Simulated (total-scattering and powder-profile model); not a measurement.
# Preferred orientation in the powder pattern of B₆As

B₆As in the trigonal space group R3̄m, with a = 6.137 Å and c = 11.895 Å (computed by DFT). The lines were simulated for Cu Kα₁ radiation, once for crystallites that point in all directions alike and once for a sample with a preferred orientation. Lines that stand closer than their width are drawn as one, and each pattern is scaled to its own strongest.

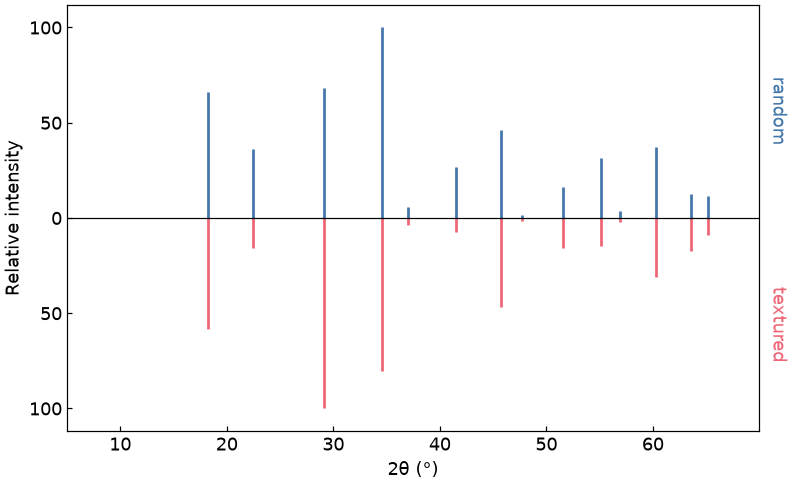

(110) at 29.1° changes most, from 68 % to 100 % of the strongest peak. The texture follows the March–Dollase function with parameter 1.5, over 1: crystallites lie mostly with (001) planes (on hexagonal axes) standing on the sample's surface, as needles do, and reflections of planes near to (001) lose. All lines stay in place. Only the intensities mislead, for instance when they are used to find atomic positions or phase fractions.
